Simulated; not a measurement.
**A point defect in HfO2: densities and their changes**

Supercell: a = 8.74 Å, b = 8.74 Å, c = 8.74 Å, α = 108.93°, β = 107.56°, γ = 111.95°.

The calculation used an electronic-structure code, DFT PBE, scalar-relativistic, plane waves, PAW.

Core electrons are frozen (PAW), so the maps are meaningful between the atoms, not at the nuclei.

### 1. The defect

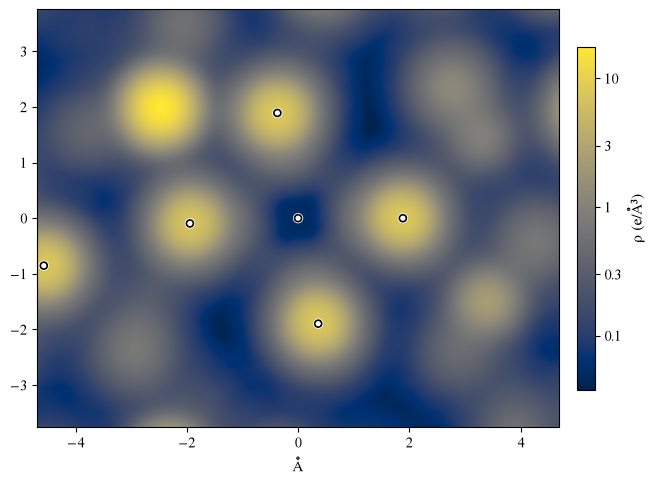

A point defect in HfO2, in a 48-site supercell (relaxed): valence pseudo-density, on a plane through the defect site (centre) and two of its neighbours; periodic copies of the defect may show near the edges. Circles mark nuclei.

Host space group P2_12_12; k mesh 2×2×2, Gaussian smearing of 0.05 eV; spin-polarised. The whole host distorts in the relaxation (its database cell isn't a minimum at this level), so more than the defect changes. The host cell comes from a database of computed structures, not from a measurement. Periodic copies of the defect are only 8.7 Å apart, so its states may overlap. The defect started at one place with small seeded moments; other sites and spin states weren't tried.

Which defect is it: Al on a hafnium site, interstitial H or a hafnium vacancy?

Al on a hafnium site: the site holds an atom whose density differs from that of its host twins. Counted by group (filled d shells left out), the cell holds 1 valence electron fewer than the perfect one.

### 2. Spin

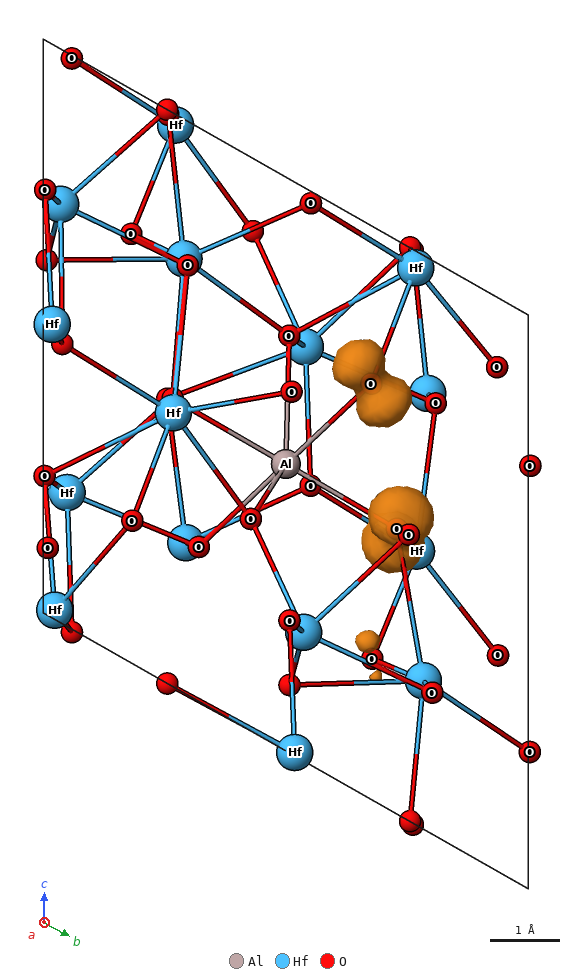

Al on a hafnium site in HfO2 (48-site supercell, relaxed). Spin density (up less down): orange surfaces at +0.15, none at −0.15 e/Å³, in the supercell (defect at the centre) seen along the a axis.

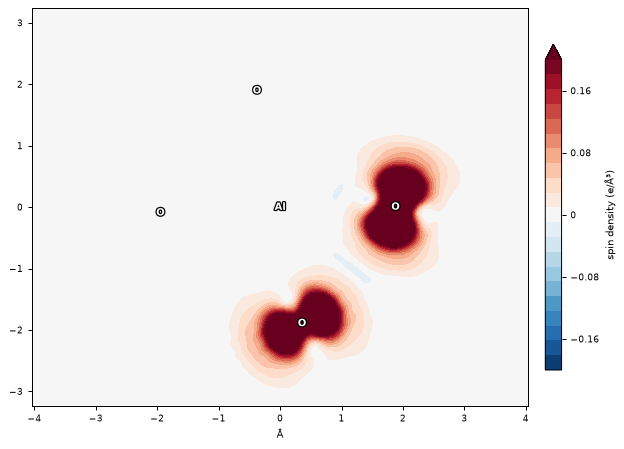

Second picture: a map on a plane through the defect site (centre) and two of its neighbours; periodic copies of the defect may show near the edges.

What does the spin density show?

The supercell carries 1.0 μB.
The unpaired spin is localised: about 75 % of it stands above the even share that like atoms far from the site hold, and about 70 % lies on the seven atoms within 2.2 Å of the site, out of 48. The largest shares are on one O atom 1.9 Å from the site (40 %), one O atom 1.9 Å from the site (30 %) and one O atom 3.7 Å from the site (10 %).
Shares are sums over atomic cells sized by the Bader volumes.

### 3. Changing the charge

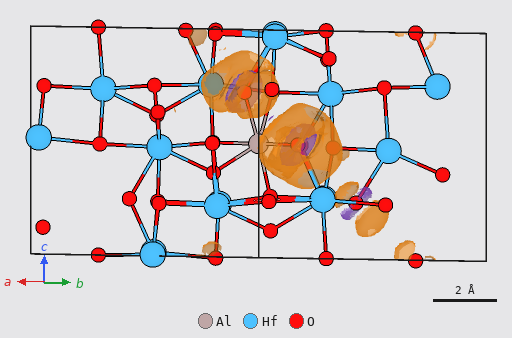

Al on a hafnium site in HfO2 (48-site supercell, charge −1 at the neutral defect's positions). Change of density from the neutral defect, for each electron added, positive where density is gained: orange surfaces at +0.01 and purple ones at −0.01 1/Å³, in the supercell (defect at the centre) seen along [110] (the regions close to the nuclei are left out). Cores are masked to 0.8 Å (Al), 1.0 Å (Hf) and 0.6 Å (O).

Host space group P2_12_12; k mesh 2×2×2, Gaussian smearing of 0.05 eV; spin-polarised; the charge is compensated by a uniform background, with no correction for the cell's size. The whole host distorts in the relaxation (its database cell isn't a minimum at this level), so more than the defect changes. The Al atom has relaxed 0.6 Å away from where it was put; distances are from its end position. The host cell comes from a database of computed structures, not from a measurement. Periodic copies of the defect are only 8.7 Å apart, so its states may overlap. The defect started at one place with small seeded moments; other sites and spin states weren't tried.

Does the defect hold the charge?

The map is the change of the whole density, so it holds the host's screening as well as the carrier: about 30 % of it stands above the even share that like atoms far from the site hold, and about 35 % lies on the seven atoms within 2.2 Å of the site, out of 48. The largest shares are on one O atom 1.9 Å from the site (20 %) and one O atom 1.9 Å from the site (15 %). Shares are sums over atomic cells sized by the Bader volumes. The moment goes from 1.0 to 0.0 μB. The moment changes by about one μB, so the electron added is of one spin; this alone doesn't say whether it belongs to the defect or to a host band.

Cost: 4 timed runs behind this (inputs of 48 atoms) took 13 s to 24 min of wall time each, on 4 threads of Intel Xeon Platinum 8488C (Sapphire Rapids). Launch command: `dft run input.yaml --threads 4 --pin off --max-ram 10240MiB --backend cpu --events-out ev --progress --plain --runs-dir out`. The machines were shared, and the program was a development build.
